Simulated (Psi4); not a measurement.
# C2H7N (SMILES CNC): BLYP/cc-pVDZ

Aim: the energy change on altering one bond length of C2H7N at BLYP/cc-pVDZ, from 2 runs. 

The calculation is run with Psi4 1.11.

**Measured values to compare with.**

From NIST CCCBDB, for the gas: dipole moment 1.03 D.

The runs below are set against these values where they give the same quantity.

## (1) The molecule

The species is C2H7N (10 atoms), meant as a singlet with charge 0. SMILES: `CNC`. The shape is that of a PBE0-D4/def2-TZVP optimisation.

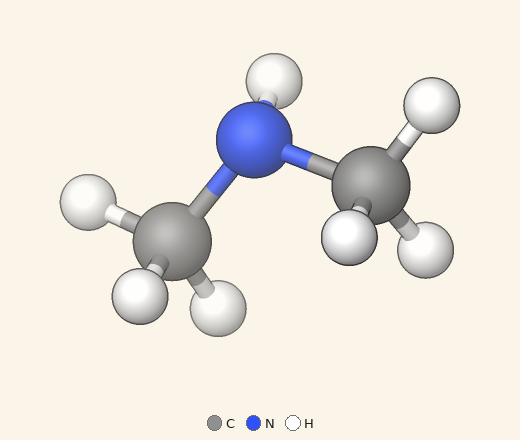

The structure, seen from a chosen angle (carbon grey, nitrogen blue, hydrogen white).

## (2) Energy and forces at BLYP/cc-pVDZ

c2h7n.xyz

```xyz
10
C2H7N
C     -0.856700     0.407300    -0.748800
N     -0.459900    -0.174400     0.512500
C      0.945800    -0.503900     0.558500
H     -1.910600     0.690500    -0.714000
H     -0.740700    -0.334800    -1.544500
H     -0.268400     1.295100    -1.038900
H     -0.689100     0.456900     1.268600
H      1.158300    -1.294800    -0.167100
H      1.207400    -0.885700     1.547500
H      1.613700     0.343700     0.326200
```

c2h7n_ase.py

```python
import numpy as np
from ase.calculators.psi4 import Psi4
from ase.io import read

mol = read('c2h7n.xyz')
calc = Psi4(atoms=mol, method='blyp', basis='cc-pVDZ', memory='1600MB', num_threads=1, charge=0, multiplicity=1, label='psi4-calc')
calc.psi4.set_options({'puream': True, 'e_convergence': 1e-09, 'd_convergence': 1e-08, 'scf_type': 'pk', 'dft_radial_points': 99, 'dft_spherical_points': 590})
mol.calc = calc

forces = mol.get_forces()
print(f'energy: {mol.get_potential_energy():.6f} eV')
print('forces / eV A^-1')
print(np.round(forces, 5))
```

Launch:

```bash
$ python c2h7n_ase.py
```

psi4-calc.dat:

```text
[...]
  Running in c1 symmetry.
[...]
  Nuclear repulsion =   84.520059176913307
[...]
  Multiplicity = 1
[...]
  Nalpha       = 13
  Nbeta        = 13
[...]
    Number of basis functions: 77
[...]
   @RKS iter   1:  -134.60055248934464    3.40200e-03   1.22335e-02 ADIIS/DIIS
[...]
   @RKS iter  11:  -135.07881555679751   -6.82121e-13   5.70193e-09 DIIS
[...]
    Orbital Energies [Eh]
    ---------------------
    Doubly Occupied:
       1A    -13.996731     2A     -9.932820     3A     -9.932807
       4A     -0.808348     5A     -0.621498     6A     -0.553208
       7A     -0.428618     8A     -0.381322     9A     -0.379120
      10A     -0.329757    11A     -0.311447    12A     -0.309033
      13A     -0.164747
[...]
  @RKS Final Energy:  -135.07881555679751
   => Energetics <=
    Nuclear Repulsion Energy =             84.5200591769133069
    One-Electron Energy =                -348.2878333783218068
    Two-Electron Energy =                 149.0160087592018385
    DFT Exchange-Correlation Energy =     -20.3270501145908575
    Empirical Dispersion Energy =           0.0000000000000000
    VV10 Nonlocal Energy =                  0.0000000000000000
    Total Energy =                       -135.0788155567975082
[...]
 Multipole Moments:
 ------------------------------------------------------------------------------------
     Multipole            Electronic (a.u.)      Nuclear  (a.u.)        Total (a.u.)
 ------------------------------------------------------------------------------------
 L = 1.  Multiply by 2.5417464519 to convert [e a0] to [Debye]
 Dipole X            :         -0.9943104            1.0762554            0.0819450
 Dipole Y            :         -0.4622511            0.7389930            0.2767419
 Dipole Z            :          1.0484489           -0.9685735            0.0798754
 Magnitude           :                                                    0.2994681
[...]
  -Total Gradient:
     Atom            X                  Y                   Z
    ------   -----------------  -----------------  -----------------
       1        0.001027255663    -0.000728723454    -0.001194699595
       2        0.007332122225     0.013490833416    -0.000703116833
       3        0.000416700942    -0.000438830387    -0.001714872704
       4        0.010772159889    -0.003221338000     0.000308015794
       5       -0.001124280512     0.007015994724     0.008884934419
       6       -0.005844157260    -0.010144158179     0.004888743846
       7        0.002943562166    -0.009413157322    -0.010612655582
       8       -0.003123972589     0.008044509190     0.007471019973
       9       -0.003384287432     0.003921442943    -0.009915806592
      10       -0.009016061604    -0.008526922898     0.002589517994
[...]
```

Standard output:

```text
energy: -3675.681794 eV
forces / eV A^-1
[[-0.05282  0.03747  0.06143]
 [-0.37703 -0.69373  0.03616]
 [-0.02143  0.02257  0.08818]
 [-0.55393  0.16565 -0.01584]
 [ 0.05781 -0.36078 -0.45688]
 [ 0.30052  0.52163 -0.25139]
 [-0.15136  0.48404  0.54572]
 [ 0.16064 -0.41367 -0.38418]
 [ 0.17403 -0.20165  0.50989]
 [ 0.46362  0.43847 -0.13316]]
```

It took 23 s on 1 thread of Intel Xeon Platinum 8488C (Sapphire Rapids), shared host; peak memory 0.93 GiB.

## (3) The distorted shape at the same level

job.json

```json
{
  "schema_name": "qcschema_input",
  "schema_version": 1,
  "molecule": {
    "schema_name": "qcschema_molecule",
    "schema_version": 2,
    "symbols": ["C", "N", "C", "H", "H", "H", "H", "H", "H", "H"],
    "geometry": [-2.25003454, -0.03122206, -1.19552389, -1.50019121, -1.13047574, 1.18798767, 1.1561968, -1.7531405, 1.27491507, -4.2416169, 0.50394838, -1.12976143, -2.03082631, -1.43358781, -2.69917897, -1.13830866, 1.6464768, -1.74373344, -1.93331644, 0.06250836, 2.61680959, 1.55776361, -3.24772489, -0.09627021, 1.65054916, -2.47463793, 3.14385421, 3.04945105, 0.64949887, 0.61642866],
    "molecular_charge": 0,
    "molecular_multiplicity": 1,
    "fix_symmetry": "c1",
    "fix_com": true,
    "fix_orientation": true
  },
  "driver": "gradient",
  "model": {
    "method": "blyp",
    "basis": "cc-pVDZ"
  },
  "keywords": {
    "reference": "rks",
    "puream": true,
    "e_convergence": 1e-09,
    "d_convergence": 1e-08,
    "scf_type": "pk",
    "dft_radial_points": 99,
    "dft_spherical_points": 590,
    "scf_properties": ["QUADRUPOLE", "MULLIKEN_CHARGES", "DIPOLE"]
  }
}
```

Launch:

```bash
$ psi4 --qcschema job.json -n 1 --memory 1600MB
```

stdout (excerpt; [...] marks lines left out):

```text
[...]
  Running in c1 symmetry.
[...]
  Nuclear repulsion =   82.958144769355826
[...]
  Multiplicity = 1
[...]
  Nalpha       = 13
  Nbeta        = 13
[...]
    Number of basis functions: 77
[...]
   @RKS iter   1:  -134.49920698742105   -2.45389e-02   1.25153e-02 DIIS/ADIIS
[...]
   @RKS iter  12:  -135.02502769033950   -4.12115e-12   9.71177e-09 DIIS
[...]
  @RKS Final Energy:  -135.02502769033950
   => Energetics <=
    Nuclear Repulsion Energy =             82.9581447693558260
    One-Electron Energy =                -344.9412710961790935
    Two-Electron Energy =                 147.1518105466035422
    DFT Exchange-Correlation Energy =     -20.1937119101197950
    Empirical Dispersion Energy =           0.0000000000000000
    VV10 Nonlocal Energy =                  0.0000000000000000
    Total Energy =                       -135.0250276903394990
[...]
 Multipole Moments:
[...]
  Mulliken Charges: (a.u.)
   Center  Symbol    Alpha    Beta     Spin     Total
       1     C     2.95769  2.95769  0.00000  0.08463
       2     N     3.55890  3.55890  0.00000 -0.11780
       3     C     2.99123  2.99123  0.00000  0.01754
       4     H     0.50117  0.50117  0.00000 -0.00234
       5     H     0.49404  0.49404  0.00000  0.01192
       6     H     0.50257  0.50257  0.00000 -0.00515
       7     H     0.46382  0.46382  0.00000  0.07235
       8     H     0.48537  0.48537  0.00000  0.02925
       9     H     0.49417  0.49417  0.00000  0.01166
      10     H     0.55104  0.55104  0.00000 -0.10207
[...]
  -Total Gradient:
     Atom            X                  Y                   Z
    ------   -----------------  -----------------  -----------------
       1        0.005907608942    -0.000260124362     0.004453456484
       2       -0.024651390162     0.007753932948     0.001812281545
       3       -0.009858864356    -0.041221244621     0.007471545922
       4        0.010956344280    -0.002555960884     0.000028381525
       5       -0.001203310785     0.006534013746     0.008189237889
       6       -0.006686963830    -0.007876054775     0.001246977583
       7        0.003696738687    -0.008046132500    -0.011939562461
       8       -0.007913215748    -0.001128617208     0.011271718544
       9       -0.007701661279    -0.004418735341    -0.009487381341
      10        0.037455353914     0.051218386578    -0.013047824862
[...]
```

Wall time 24 s (1 thread of Intel Xeon Platinum 8488C (Sapphire Rapids), shared host); peak memory 0.92 GiB.

## (4) Outcome

At BLYP/cc-pVDZ:

| quantity | value |
| --- | --- |
| first shape: total energy | -135.07882 Eh |
| first shape: dipole moment | 0.76 D |
| first shape: HOMO energy | -4.48 eV |
| first shape: LUMO energy | 1.07 eV |
| first shape: HOMO–LUMO gap | 5.55 eV |
| first shape: largest force on an atom | 0.790 eV/Å |
| distorted shape: total energy | -135.02503 Eh |
| distorted shape: dipole moment | 1.04 D |
| distorted shape: HOMO energy | -4.98 eV |
| distorted shape: LUMO energy | -0.35 eV |
| distorted shape: HOMO–LUMO gap | 4.64 eV |
| distorted shape: largest force on an atom | 3.331 eV/Å |
| energy change with the C3–H10 bond stretched from 1.104 to 1.656 Å | 1.464 eV |

With the C3–H10 bond stretched from 1.104 to 1.656 Å the energy rises by 1.46 eV (34 kcal/mol). The first shape isn't relaxed at this level, so the change isn't measured from a minimum. The largest force (first shape) is 0.79 eV/Å: the shape isn't a stationary point for this species at this level. Experiment gives 1.03 D for the dipole moment (NIST CCCBDB), so the computed value is 0.27 D (26 %) too low. Mulliken charges (distorted shape) run from -0.12 on N2 to +0.08 on C1.
